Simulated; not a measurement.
# O_i in Na₂MoO₄: formation energy and charge states

An O interstitial, placed in a void with 6 neighbours (O_i) in Na₂MoO₄ (Fd3̄m), in a supercell of 56 atoms. The energies are r²SCAN results of an electronic-structure code, at geometries from PBEsol. Formation energies are given with chemical potentials of the pure elements. For O this is the O-rich limit, where the defect costs the least; other conditions shift all charge states alike. The solid line is the lowest formation energy, dotted lines continue each charge state, and the slope is the charge.

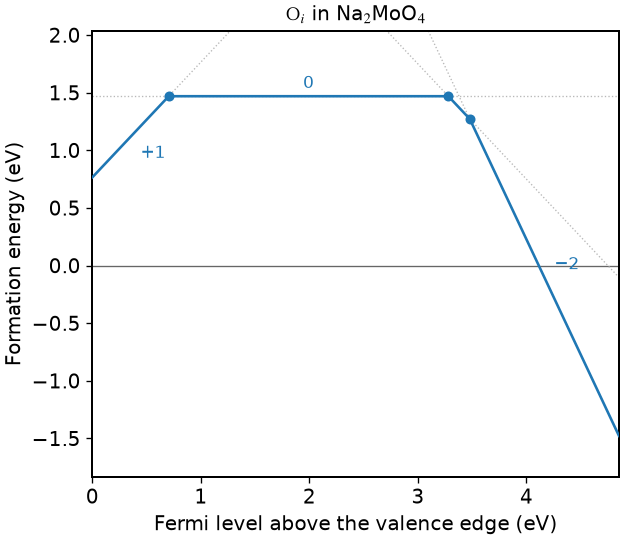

From the valence edge to the conduction edge the lowest charge state goes +1 → 0 → −1 → −2. The transition levels are ε(+1/0) = 0.70 eV, ε(0/−1) = 3.28 eV and ε(−1/−2) = 3.48 eV, counted from the valence edge. The range of −1 is narrower than the shift that the finite-size corrections give these levels, so it is uncertain. The formation energy is negative above about 4.1 eV; the crystal would take up the defect until the Fermi level leaves that range.

Charge states from +1 to −2 were run. Only this site was run; in some charge states another one may be lower. Charged states carry corrections for the periodic images and the potential's zero, of up to 0.99 eV. The gap is 4.85 eV in r²SCAN, as a rule still less than the measured one.

Unless a measurement is named, the values are calculated.

Measured cost of this study's runs, whether or not they are used above, all on 4 threads of Arm Neoverse N1, shared host:

| run | level | formula | atoms | charge | k-mesh | cutoff | wall time |
| --- | --- | --- | --- | --- | --- | --- | --- |
| SCF | r2SCAN | Na16Mo8O33 | 57 | -2 | 1×1×1 | 500 eV | 55 s |
| SCF and fields at the nuclei | r2SCAN, spin-polarised | Na16Mo8O33 | 57 | -2 | 1×1×1 | 500 eV | 4.6 min |
| SCF and fields at the nuclei | r2SCAN, spin-polarised | Na16Mo8O33 | 57 | -1 | 1×1×1 | 500 eV | 2.9 min |
| SCF | r2SCAN | Na16Mo8O33 | 57 | 0 | 1×1×1 | 500 eV | 51 s |
| SCF and fields at the nuclei | r2SCAN, spin-polarised | Na16Mo8O33 | 57 | 0 | 1×1×1 | 500 eV | 3 min |
| SCF and fields at the nuclei | r2SCAN, spin-polarised | Na16Mo8O33 | 57 | +1 | 1×1×1 | 500 eV | 3.2 min |
| SCF | r2SCAN | Na2MoO4 | 56 | 0 | 1×1×1 | 500 eV | 29 s |
| SCF and bands | r2SCAN | Na2MoO4 | 14 | 0 | 5×5×5 | 500 eV | 24 s |
| place-levels (post-processing) | r2SCAN | Na16Mo8O33 | 57 | 0 | – | – | 0.61 s |

Each time is that of one step. Some steps read the files of earlier runs, which need not all be listed here.
